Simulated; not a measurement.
Here is a crystal structure:

```yaml
crystal:
  lattice:
    - [2.42118, 0.00000, 0.00000]
    - [-1.21059, 2.09680, 0.00000]
    - [0.00000, 0.00000, 24.88443]
  atoms:
    - { symbol: Ni, position: [0.66667, 0.33333, 0.30256] }
    - { symbol: Ni, position: [0.33333, 0.66667, 0.38091] }
    - { symbol: Ni, position: [0.00000, 0.00000, 0.46024] }
    - { symbol: Ni, position: [0.66667, 0.33333, 0.53976] }
    - { symbol: Ni, position: [0.33333, 0.66667, 0.61909] }
    - { symbol: Ni, position: [0.00000, 0.00000, 0.69744] }
```

**Work out the structure from the coordinates.**

The element is nickel. The cell holds six atoms. Ni takes three kinds of site: two a cell with nine Ni at 2.40 to 2.42 Å; two a cell with twelve Ni in a cuboctahedral arrangement at 2.40 to 2.42 Å; two a cell with twelve Ni in a cuboctahedral arrangement at 2.42 Å. The contacts within bonding distance build Ni layers parallel to (001).

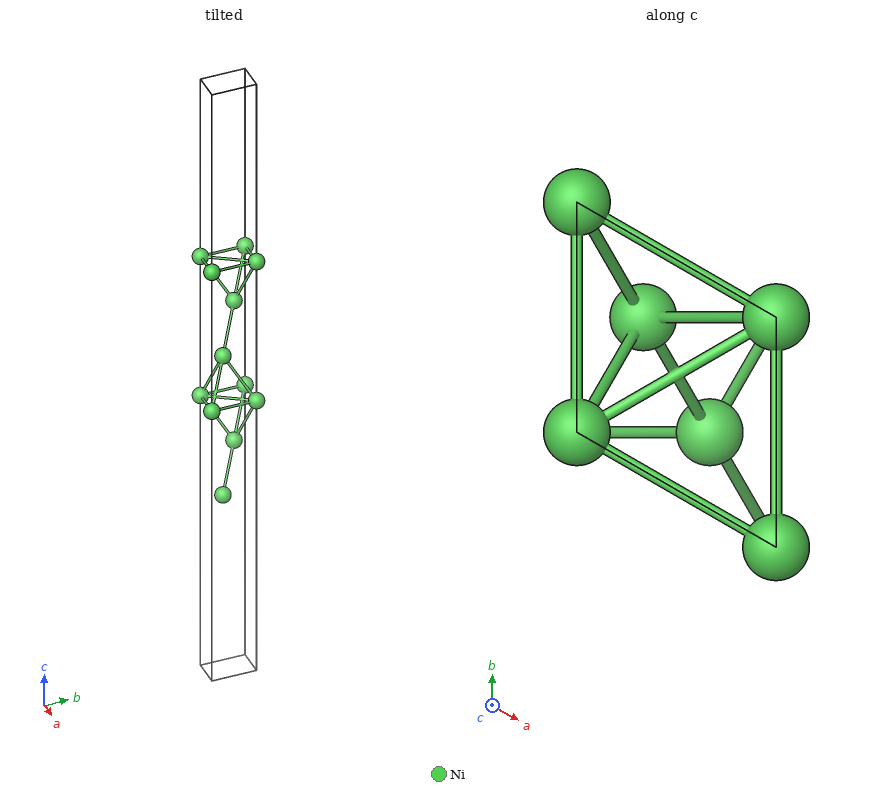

An orthographic ball-and-stick view of the structure, slightly off an axis and along the c axis. One simulation cell is framed, with atoms on its boundary repeated.

The structure was taken from a structure based on an entry of the Materials Project, from which, or from its relaxed cell, a slab was cut. The atoms were relaxed in a fixed cell with DFT LDA, scalar-relativistic, plane waves, PAW.

The LDA relaxation behind this (6 atoms in its input) needed 62 s (wall time) on 4 threads of Arm Neoverse V1, with a peak memory of 0.7 GiB. Command: `dft run input.yaml --threads 4 --pin off --max-ram 8192MiB --backend cpu --events-out ev --progress --plain --runs-dir out`. The host was shared with other jobs. The program was a development build.
